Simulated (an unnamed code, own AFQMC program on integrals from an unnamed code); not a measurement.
**AlGeH4 (doublet): AFQMC on the coupled-cluster ladder, 6-31G**

How near does AFQMC come to the top of the ladder for AlGeH4 (doublet)?

Method: 6-31G, frozen cores; program: unnamed code, Gaussian basis, and an in-house AFQMC program on its integrals; all values are calculated.

To be run: PBE (unrestricted); r2SCAN (unrestricted); CCSD(T) on UHF; PBE0 (unrestricted); B3LYP (unrestricted); CCSDT(Q) on UHF; wB97M-V (unrestricted); B2PLYP (unrestricted); CCSD(T) on UHF; CCSD(T) on UHF; PBE (unrestricted); r2SCAN (unrestricted); PBE0 (unrestricted); B3LYP (unrestricted); wB97M-V (unrestricted); B2PLYP (unrestricted); Phaseless AFQMC, CISD trial on UHF; Phaseless AFQMC, single-determinant trial on UHF; Free-projection AFQMC, CISD trial on UHF.

1 further run of the same task is left out (it didn't finish).

### Step 1. The system

The geometry is a PBE0/def2-TZVP stationary point (not a proven minimum). No spin-orbit coupling is included. The filled d shell of Ge may be among the frozen orbitals whatever the setting's name suggests; the logs give the count.

6 atoms, charge 0, spin multiplicity 2.

Atoms are counted from 1 here; the program's logs count them from 0.

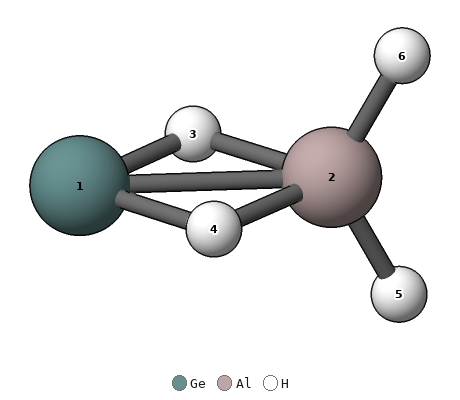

The geometry (germanium teal, aluminium light grey, hydrogen white); atoms are numbered from 1 in the order of the file.

### Step 2. PBE (unrestricted)

Input file in.yaml:

```yaml
crystal:
  periodic: [false, false, false]
  atoms:
    - {symbol: Ge, position_ang: [0.000000, 0.000000, 0.784674]}
    - {symbol: Al, position_ang: [0.000000, 0.000000, -1.878421]}
    - {symbol: H, position_ang: [-1.125990, -0.000002, -0.523581]}
    - {symbol: H, position_ang: [1.125990, 0.000002, -0.523581]}
    - {symbol: H, position_ang: [0.000002, -1.402706, -2.609571]}
    - {symbol: H, position_ang: [-0.000002, 1.402706, -2.609571]}
basis:
  gaussian: {orbitals: 6-31G}
magnetization: {spin_polarized: true, initial_magnetization: 1}
hamiltonian: {xc: {name: PBE}}
output: {orbitals: {seedname: orbitals}}
```

On the command line:

```
$ dft run in.yaml --threads 1 --pin off --events-out ev --progress --plain --max-ram 8192MiB --backend cpu
```

The program printed:

```text
Functional definition: PBE
  name "PBE"
  cite "Perdew, Burke & Ernzerhof, Phys. Rev. Lett. 77, 3865 (1996) doi:10.1103/PhysRevLett.77.3865"
  parent pbe
  parameter kappa = 0.804
  parameter beta = 0.06672455060314922
  exchange = pbe_x(kappa = kappa, mu = beta*pi^2/3)
  correlation = pbe_c(beta = beta)
516 factors; integrals over basis functions are off by at most 3.5e-4 eV
mean field evaluation 1: about -63154.6602 eV, gradient 1.0e1 eV
mean field evaluation 2: about -63155.0733 eV, gradient 7.1e0 eV
mean field evaluation 4: about -63155.3391 eV, gradient 2.8e-1 eV
mean field evaluation 8: about -63155.3360 eV, gradient 2.4e-2 eV
mean field evaluation 16: about -63153.1824 eV, gradient 5.5e0 eV
mean field -63155.33601496 eV, -2320.9157903256 hartree, gradient 3.8e-5 eV, S^2 0.751540; 3 other end points of the search recorded, 0 dependent functions left out
reference -63155.33606039 eV, -2320.9157919949 hartree; 25, 24 occupied and 25, 26 virtual orbitals, 516 factors
Total energy: -63155.33606039 eV, -2320.9157919949 hartree
```

It took 2.3 s on 1 thread of AMD EPYC 7R13 (Zen 3), shared host; peak memory 1.6 GiB.

From the report: ⟨S²⟩ of the determinant 0.752 (pure doublet: 0.75).

### Step 3. r2SCAN (unrestricted)

Edit in.yaml of step 2 so:

```diff
@@ -12,3 +12,2 @@
 magnetization: {spin_polarized: true, initial_magnetization: 1}
-hamiltonian: {xc: {name: PBE}}
-output: {orbitals: {seedname: orbitals}}
+hamiltonian: {xc: {name: r2SCAN}}
```

Same command.

The program printed:

```text
Functional definition: r2SCAN
  name "r2SCAN"
  cite "Furness, Kaplan, Ning, Perdew & Sun, J. Phys. Chem. Lett. 11, 8208 (2020) doi:10.1021/acs.jpclett.0c02405"
  cite "Furness, Kaplan, Ning, Perdew & Sun, J. Phys. Chem. Lett. 11, 9248 (2020) doi:10.1021/acs.jpclett.0c03077"
  parent r2scan
  parameter k0 = 0.174
  parameter k1 = 0.065
  parameter a1 = 4.9479
  exchange = r2scan_x(k0 = k0, k1 = k1, a1 = a1)
  correlation = r2scan_c
516 factors; integrals over basis functions are off by at most 3.5e-4 eV
mean field evaluation 1: about -63166.2241 eV, gradient 7.4e0 eV
mean field evaluation 2: about -63166.5090 eV, gradient 4.3e0 eV
mean field evaluation 4: about -63166.6110 eV, gradient 2.0e-1 eV
mean field evaluation 8: about -63166.6101 eV, gradient 6.4e-3 eV
mean field evaluation 16: about -63166.6101 eV, gradient 7.8e-6 eV
mean field -63166.61009583 eV, -2321.3301051558 hartree, gradient 7.8e-6 eV, S^2 0.752961; 0 other end points of the search recorded, 0 dependent functions left out
reference -63166.61011346 eV, -2321.3301058034 hartree; 25, 24 occupied and 25, 26 virtual orbitals, 516 factors
Total energy: -63166.61011346 eV, -2321.3301058034 hartree
```

Wall time 2.8 s (1 thread of AMD EPYC 7R13 (Zen 3), shared host); peak memory 1.6 GiB.

From the report: ⟨S²⟩ of the determinant 0.753 (pure doublet: 0.75).

### Step 4. CCSD(T) on UHF

Edit in.yaml of step 3 so:

```diff
@@ -12,2 +12,2 @@
 magnetization: {spin_polarized: true, initial_magnetization: 1}
-hamiltonian: {xc: {name: r2SCAN}}
+correlation: {method: ccsd_t, electrons: outside_noble_gas, hamiltonian_folder: ham}
```

On the command line:

```
$ dft run in.yaml --threads 1 --pin off --events-out ev --progress --plain --max-ram 24576MiB --backend cuda --devices 0, --max-vram 18GiB
```

The program printed, cut to the lines that bear on the results:

```text
Functional definition: HF
  name "HF"
  cite "Fock, Z. Phys. 61, 126 (1930) doi:10.1007/BF01340294"
  parent pbe
[...]
516 factors; integrals over basis functions are off by at most 3.5e-4 eV
[...]
mean field -63107.81431129 eV, -2319.1693999271 hartree, gradient 3.3e-6 eV, S^2 0.756672; 1 other end points of the search recorded, 0 dependent functions left out
determinant -63107.81431129 eV, -2319.1693999271 hartree, with singles and doubles -63110.92792550 eV, -2319.2838231386 hartree
determinant -63105.47625507 eV, -2319.0834779459 hartree, with singles and doubles -63108.80350871 eV, -2319.2057522618 hartree
19 core orbitals not correlated: weight in the atoms' cores, before any rotation towards them, 0.999 or more for the frozen orbitals, at most 0.001 for the correlated occupied ones
reference -63107.81431129 eV, -2319.1693999271 hartree; 6, 5 occupied and 25, 26 virtual orbitals, 516 factors
second order -2.31603561 eV of doubles, -0.00000000 eV of singles
cycle   1  -3.11358653 eV  change    2.8e-5 eV  update   2.4e-4
[...]
cycle   6  -3.11358386 eV  change   -3.5e-6 eV  update   1.5e-6
perturbative correction -0.06196874 eV, -0.0022773093 hartree
Total energy: -63110.98986390 eV, -2319.2860993329 hartree
```

Run time: 5.5 s. Hardware: 1 × NVIDIA H100 80GB HBM3 with 1 thread of AMD EPYC 7R13 (Zen 3), shared host; peak host memory 1.6 GiB.

From the report: ⟨S²⟩ of the determinant 0.757 (pure doublet: 0.75); correlation -3.1756 eV; T1 0.014; largest double amplitude 0.04.

This run also writes the integrals to the folder ham.

### Step 5. PBE0 (unrestricted)

Edit in.yaml of step 4 so:

```diff
@@ -12,2 +12,3 @@
 magnetization: {spin_polarized: true, initial_magnetization: 1}
-correlation: {method: ccsd_t, electrons: outside_noble_gas, hamiltonian_folder: ham}
+hamiltonian: {xc: {name: PBE0}}
+output: {orbitals: {seedname: orbitals}}
```

On the command line:

```
$ dft run in.yaml --threads 1 --pin off --events-out ev --progress --plain --max-ram 8192MiB --backend cpu
```

The program printed:

```text
Functional definition: PBE0
  name "PBE0"
  cite "Adamo & Barone, J. Chem. Phys. 110, 6158 (1999) doi:10.1063/1.478522"
  cite "Perdew, Burke & Ernzerhof, Phys. Rev. Lett. 77, 3865 (1996) doi:10.1103/PhysRevLett.77.3865"
  parent pbe
  parameter a = 0.25
  parameter kappa = 0.804
  parameter beta = 0.06672455060314922
  exchange = (1 - a)*pbe_x(kappa = kappa, mu = beta*pi^2/3) + a*exact_x
  correlation = pbe_c(beta = beta)
516 factors; integrals over basis functions are off by at most 3.5e-4 eV
mean field evaluation 1: about -63157.3772 eV, gradient 6.1e0 eV
mean field evaluation 2: about -63157.5981 eV, gradient 3.2e0 eV
mean field evaluation 4: about -63157.6353 eV, gradient 1.2e-1 eV
mean field evaluation 8: about -63157.6606 eV, gradient 5.5e-3 eV
mean field evaluation 16: about -63157.6606 eV, gradient 1.5e-5 eV
mean field -63157.66058321 eV, -2321.0012166332 hartree, gradient 1.4e-5 eV, S^2 0.752108; 0 other end points of the search recorded, 0 dependent functions left out
reference -63157.66061725 eV, -2321.0012178841 hartree; 25, 24 occupied and 25, 26 virtual orbitals, 516 factors
Total energy: -63157.66061725 eV, -2321.0012178841 hartree
```

It took 1.7 s on 1 thread of AMD EPYC 7R13 (Zen 3), shared host; peak memory 1.6 GiB.

From the report: ⟨S²⟩ of the determinant 0.752 (pure doublet: 0.75).

### Step 6. B3LYP (unrestricted)

Edit in.yaml of step 5 so:

```diff
@@ -12,3 +12,2 @@
 magnetization: {spin_polarized: true, initial_magnetization: 1}
-hamiltonian: {xc: {name: PBE0}}
-output: {orbitals: {seedname: orbitals}}
+hamiltonian: {xc: {name: B3LYP}}
```

Same command.

The program printed, cut to the lines that bear on the results:

```text
Functional definition: B3LYP
  name "B3LYP"
  cite "Stephens, Devlin, Chabalowski & Frisch, J. Phys. Chem. 98, 11623 (1994) doi:10.1021/j100096a001"
  cite "Becke, Phys. Rev. A 38, 3098 (1988) doi:10.1103/PhysRevA.38.3098"
  cite "Lee, Yang & Parr, Phys. Rev. B 37, 785 (1988) doi:10.1103/PhysRevB.37.785"
  cite "Vosko, Wilk & Nusair, Can. J. Phys. 58, 1200 (1980) doi:10.1139/p80-159"
[...]
516 factors; integrals over basis functions are off by at most 3.5e-4 eV
[...]
mean field -63170.07751852 eV, -2321.4575305891 hartree, gradient 1.4e-5 eV, S^2 0.751331; 0 other end points of the search recorded, 0 dependent functions left out
reference -63170.07776317 eV, -2321.4575395798 hartree; 25, 24 occupied and 25, 26 virtual orbitals, 516 factors
Total energy: -63170.07776317 eV, -2321.4575395798 hartree
```

Wall time 1.7 s (1 thread of AMD EPYC 7R13 (Zen 3), shared host); peak memory 1.6 GiB.

From the report: ⟨S²⟩ of the determinant 0.751 (pure doublet: 0.75).

### Step 7. CCSDT(Q) on UHF

Edit in.yaml of step 6 so:

```diff
@@ -12,2 +12,2 @@
 magnetization: {spin_polarized: true, initial_magnetization: 1}
-hamiltonian: {xc: {name: B3LYP}}
+correlation: {method: ccsdt_q, electrons: outside_noble_gas}
```

On the command line:

```
$ dft run in.yaml --threads 1 --pin off --events-out ev --progress --plain --max-ram 24576MiB --backend cuda --devices 0, --max-vram 18GiB
```

The program printed, cut to the lines that bear on the results:

```text
Functional definition: HF
  name "HF"
  cite "Fock, Z. Phys. 61, 126 (1930) doi:10.1007/BF01340294"
  parent pbe
[...]
936 factors; integrals over basis functions are off by at most 2.0e-7 eV
[...]
mean field -63107.81473293 eV, -2319.1694154221 hartree, gradient 1.8e-6 eV, S^2 0.756673; 1 other end points of the search recorded, 0 dependent functions left out
determinant -63107.81473293 eV, -2319.1694154221 hartree, with singles and doubles -63110.92835848 eV, -2319.2838390504 hartree
determinant -63105.47663500 eV, -2319.0834919078 hartree, with singles and doubles -63108.80392100 eV, -2319.2057674130 hartree
19 core orbitals not correlated: weight in the atoms' cores, before any rotation towards them, 0.999 or more for the frozen orbitals, at most 0.001 for the correlated occupied ones
reference -63107.81473293 eV, -2319.1694154221 hartree; 6, 5 occupied and 25, 26 virtual orbitals, 936 factors
second order -2.31607274 eV of doubles, -0.00000000 eV of singles
cycle   1  -2.84980629 eV  change   -5.3e-1 eV  update   7.1e-2
[...]
cycle  14  -3.19647672 eV  change    5.8e-8 eV  update   4.1e-7
perturbative correction -0.00225635 eV, -0.0000829192 hartree
Total energy: -63111.01346600 eV, -2319.2869666943 hartree
```

It took 9 s on 1 × NVIDIA H100 80GB HBM3 with 1 thread of AMD EPYC 7R13 (Zen 3), shared host; peak host memory 1.6 GiB.

From the report: ⟨S²⟩ of the determinant 0.757 (pure doublet: 0.75); correlation -3.1987 eV; T1 0.014; largest double amplitude 0.04.

### Step 8. wB97M-V (unrestricted)

Edit in.yaml of step 7 so:

```diff
@@ -12,2 +12,3 @@
 magnetization: {spin_polarized: true, initial_magnetization: 1}
-correlation: {method: ccsdt_q, electrons: outside_noble_gas}
+hamiltonian: {xc: {name: wB97M-V}}
+output: {orbitals: {seedname: orbitals}}
```

On the command line:

```
$ dft run in.yaml --threads 1 --pin off --events-out ev --progress --plain --max-ram 8192MiB --backend cpu
```

The program printed, cut to the lines that bear on the results:

```text
Functional definition: wB97M-V
  name "wB97M-V"
  cite "Mardirossian & Head-Gordon, J. Chem. Phys. 144, 214110 (2016) doi:10.1063/1.4952647"
  cite "Becke, J. Chem. Phys. 107, 8554 (1997) doi:10.1063/1.475007"
  cite "Vydrov & Van Voorhis, J. Chem. Phys. 133, 244103 (2010) doi:10.1063/1.3521275"
  # Of w^i u^j: cxij and so on, Table III.
[...]
  gx(w, u) = 1 - cx + cx01*u + cx10*w
  gss(w, u) = css00 + css04*u^4 + css10*w + css20*w^2 + css43*w^4*u^3
  gos(w, u) = cos00 + cos10*w + (cos20 + cos21*u)*w^2 + (cos60 + cos61*u)*w^6
[...]
      + integral(e_c_pw_mod_opposite_spin*gos(b97_w_opposite, b97_u_opposite)) + vv10(b, c)
516 factors; integrals over basis functions are off by at most 3.5e-4 eV
185 factors; integrals over basis functions are off by at most 9.6e-6 eV
[...]
mean field -63164.02060745 eV, -2321.2349432130 hartree, gradient 7.0e-5 eV, S^2 0.751539; 0 other end points of the search recorded, 0 dependent functions left out
reference -63164.02065818 eV, -2321.2349450772 hartree; 25, 24 occupied and 25, 26 virtual orbitals, 516 factors
Total energy: -63164.02065818 eV, -2321.2349450772 hartree
```

Run time: 6.5 s. Hardware: 1 thread of AMD EPYC 7R13 (Zen 3), shared host; peak memory 1.6 GiB.

From the report: ⟨S²⟩ of the determinant 0.752 (pure doublet: 0.75).

### Step 9. B2PLYP (unrestricted)

Edit in.yaml of step 8 so:

```diff
@@ -12,3 +12,3 @@
 magnetization: {spin_polarized: true, initial_magnetization: 1}
-hamiltonian: {xc: {name: wB97M-V}}
-output: {orbitals: {seedname: orbitals}}
+hamiltonian: {xc: {name: B2PLYP}}
+correlation: {electrons: outside_noble_gas}
```

The command is unchanged.

The program printed, cut to the lines that bear on the results:

```text
Functional definition: B2PLYP
  name "B2PLYP"
  cite "Grimme, J. Chem. Phys. 124, 034108 (2006) doi:10.1063/1.2148954"
  cite "Becke, Phys. Rev. A 38, 3098 (1988) doi:10.1103/PhysRevA.38.3098"
  cite "Lee, Yang & Parr, Phys. Rev. B 37, 785 (1988) doi:10.1103/PhysRevB.37.785"
[...]
516 factors; integrals over basis functions are off by at most 3.5e-4 eV
[...]
mean field -63151.69358399 eV, -2320.7819334561 hartree, gradient 1.6e-6 eV, S^2 0.752637; 0 other end points of the search recorded, 0 dependent functions left out
19 core orbitals not correlated: weight in the atoms' cores, before any rotation towards them, 0.998 or more for the frozen orbitals, at most 0.001 for the correlated occupied ones
reference -63151.69373712 eV, -2320.7819390836 hartree; 6, 5 occupied and 25, 26 virtual orbitals, 516 factors
second order -3.03613482 eV of doubles, -0.00000000 eV of singles
Total energy: -63152.51349352 eV, -2320.8120645757 hartree
```

Wall time 1.8 s (1 thread of AMD EPYC 7R13 (Zen 3), shared host); peak memory 1.6 GiB.

From the report: ⟨S²⟩ of the determinant 0.753 (pure doublet: 0.75).

### Step 10. CCSD(T) on UHF

Edit in.yaml of step 9 so:

```diff
@@ -10,5 +10,4 @@
 basis:
-  gaussian: {orbitals: 6-31G}
+  gaussian: {orbitals: def2-TZVPP}
 magnetization: {spin_polarized: true, initial_magnetization: 1}
-hamiltonian: {xc: {name: B2PLYP}}
-correlation: {electrons: outside_noble_gas}
+correlation: {method: ccsd_t, electrons: outside_noble_gas}
```

On the command line:

```
$ dft run in.yaml --threads 1 --pin off --events-out ev --progress --plain --max-ram 24576MiB --backend cuda --devices 0, --max-vram 18GiB
```

The program printed, cut to the lines that bear on the results:

```text
Functional definition: HF
  name "HF"
  cite "Fock, Z. Phys. 61, 126 (1930) doi:10.1007/BF01340294"
  parent pbe
[...]
875 factors; integrals over basis functions are off by at most 1.2e-3 eV
[...]
mean field -63118.93744767 eV, -2319.5781676495 hartree, gradient 2.6e-6 eV, S^2 0.768515; 1 other end points of the search recorded, 0 dependent functions left out
determinant -63118.93744767 eV, -2319.5781676495 hartree, with singles and doubles -63125.37455772 eV, -2319.8147270805 hartree
determinant -63116.59668609 eV, -2319.4921462480 hartree, with singles and doubles -63123.21210973 eV, -2319.7352585827 hartree
19 core orbitals not correlated: weight in the atoms' cores, before any rotation towards them, 1.000 or more for the frozen orbitals, at most 0.000 for the correlated occupied ones
reference -63118.93744767 eV, -2319.5781676495 hartree; 6, 5 occupied and 121, 122 virtual orbitals, 875 factors
second order -5.16991779 eV of doubles, -0.00000000 eV of singles
cycle   1  -6.24480831 eV  change   -4.7e-1 eV  update   2.4e-2
[...]
cycle   8  -6.25871613 eV  change    1.9e-6 eV  update   1.2e-5
perturbative correction -0.19535481 eV, -0.0071791569 hartree
Total energy: -63125.39151861 eV, -2319.8153503819 hartree
```

Wall time 4.7 s (1 × NVIDIA H100 80GB HBM3 with 1 thread of AMD EPYC 7R13 (Zen 3), shared host); peak host memory 1.6 GiB.

From the report: ⟨S²⟩ of the determinant 0.769 (pure doublet: 0.75); correlation -6.4541 eV; T1 0.017; largest double amplitude 0.03.

### Step 11. CCSD(T) on UHF

Edit in.yaml of step 10 so:

```diff
@@ -10,3 +10,3 @@
 basis:
-  gaussian: {orbitals: def2-TZVPP}
+  gaussian: {orbitals: "def2-QZVPP.json"}
 magnetization: {spin_polarized: true, initial_magnetization: 1}
```

Same command.

The program printed, cut to the lines that bear on the results:

```text
Functional definition: HF
  name "HF"
  cite "Fock, Z. Phys. 61, 126 (1930) doi:10.1007/BF01340294"
  parent pbe
[...]
1707 factors; integrals over basis functions are off by at most 8.0e-4 eV
[...]
mean field -63120.28766168 eV, -2319.6277870989 hartree, gradient 3.1e-6 eV, S^2 0.768685; 1 other end points of the search recorded, 0 dependent functions left out
determinant -63120.28766168 eV, -2319.6277870989 hartree, with singles and doubles -63127.07837772 eV, -2319.8773413105 hartree
determinant -63117.97280782 eV, -2319.5427177887 hartree, with singles and doubles -63124.94557398 eV, -2319.7989622187 hartree
19 core orbitals not correlated: weight in the atoms' cores, before any rotation towards them, 1.000 or more for the frozen orbitals, at most 0.000 for the correlated occupied ones
reference -63120.28766168 eV, -2319.6277870989 hartree; 6, 5 occupied and 254, 255 virtual orbitals, 1707 factors
second order -5.50776141 eV of doubles, -0.00000000 eV of singles
cycle   1  -6.48336695 eV  change   -5.8e-1 eV  update   2.7e-2
[...]
cycle   9  -6.50671138 eV  change    4.5e-6 eV  update   4.8e-6
perturbative correction -0.21790972 eV, -0.0080080347 hartree
Total energy: -63127.01228278 eV, -2319.8749123664 hartree
```

It took 12 s on 1 × NVIDIA H100 80GB HBM3 with 1 thread of AMD EPYC 7R13 (Zen 3), shared host; peak host memory 1.6 GiB.

From the report: ⟨S²⟩ of the determinant 0.769 (pure doublet: 0.75); correlation -6.7246 eV; T1 0.017; largest double amplitude 0.03.

### Step 12. PBE (unrestricted)

Edit in.yaml of step 11 so:

```diff
@@ -10,4 +10,5 @@
 basis:
-  gaussian: {orbitals: "def2-QZVPP.json"}
+  gaussian: {orbitals: def2-TZVP}
 magnetization: {spin_polarized: true, initial_magnetization: 1}
-correlation: {method: ccsd_t, electrons: outside_noble_gas}
+hamiltonian: {xc: {name: PBE}}
+output: {orbitals: {seedname: orbitals}}
```

On the command line:

```
$ dft run in.yaml --threads 1 --pin off --events-out ev --progress --plain --max-ram 8192MiB --backend cpu
```

The program printed:

```text
Functional definition: PBE
  name "PBE"
  cite "Perdew, Burke & Ernzerhof, Phys. Rev. Lett. 77, 3865 (1996) doi:10.1103/PhysRevLett.77.3865"
  parent pbe
  parameter kappa = 0.804
  parameter beta = 0.06672455060314922
  exchange = pbe_x(kappa = kappa, mu = beta*pi^2/3)
  correlation = pbe_c(beta = beta)
793 factors; their error is unknown
mean field evaluation 1: about -63164.7966 eV, gradient 1.9e1 eV
mean field evaluation 2: about -63164.0688 eV, gradient 2.4e1 eV
mean field evaluation 4: about -63166.6106 eV, gradient 7.7e-1 eV
mean field evaluation 8: about -63166.5979 eV, gradient 6.7e-2 eV
mean field evaluation 16: about -63164.3398 eV, gradient 5.8e0 eV
mean field -63166.59790276 eV, -2321.3296570685 hartree, gradient 5.6e-5 eV, S^2 0.753283; 0 other end points of the search recorded, 0 dependent functions left out
reference -63166.59794310 eV, -2321.3296585512 hartree; 25, 24 occupied and 84, 85 virtual orbitals, 793 factors
Total energy: -63166.59794310 eV, -2321.3296585512 hartree
```

Wall time 2.6 s (1 thread of AMD EPYC 7R13 (Zen 3), shared host); peak memory 1.6 GiB.

From the report: ⟨S²⟩ of the determinant 0.753 (pure doublet: 0.75).

### Step 13. r2SCAN (unrestricted)

Edit in.yaml of step 12 so:

```diff
@@ -12,3 +12,2 @@
 magnetization: {spin_polarized: true, initial_magnetization: 1}
-hamiltonian: {xc: {name: PBE}}
-output: {orbitals: {seedname: orbitals}}
+hamiltonian: {xc: {name: r2SCAN}}
```

Same command.

The program printed:

```text
Functional definition: r2SCAN
  name "r2SCAN"
  cite "Furness, Kaplan, Ning, Perdew & Sun, J. Phys. Chem. Lett. 11, 8208 (2020) doi:10.1021/acs.jpclett.0c02405"
  cite "Furness, Kaplan, Ning, Perdew & Sun, J. Phys. Chem. Lett. 11, 9248 (2020) doi:10.1021/acs.jpclett.0c03077"
  parent r2scan
  parameter k0 = 0.174
  parameter k1 = 0.065
  parameter a1 = 4.9479
  exchange = r2scan_x(k0 = k0, k1 = k1, a1 = a1)
  correlation = r2scan_c
793 factors; their error is unknown
mean field evaluation 1: about -63176.9444 eV, gradient 1.4e1 eV
mean field evaluation 2: about -63176.9289 eV, gradient 1.6e1 eV
mean field evaluation 4: about -63178.1080 eV, gradient 6.0e-1 eV
mean field evaluation 8: about -63178.0965 eV, gradient 1.5e-2 eV
mean field evaluation 16: about -63178.0965 eV, gradient 2.2e-5 eV
mean field -63178.09651879 eV, -2321.7522234137 hartree, gradient 2.2e-5 eV, S^2 0.756957; 0 other end points of the search recorded, 0 dependent functions left out
reference -63178.09653352 eV, -2321.7522239549 hartree; 25, 24 occupied and 84, 85 virtual orbitals, 793 factors
Total energy: -63178.09653352 eV, -2321.7522239549 hartree
```

Wall time 5.5 s (1 thread of AMD EPYC 7R13 (Zen 3), shared host); peak memory 1.6 GiB.

From the report: ⟨S²⟩ of the determinant 0.757 (pure doublet: 0.75).

(Part 1 of 2 ends here.)
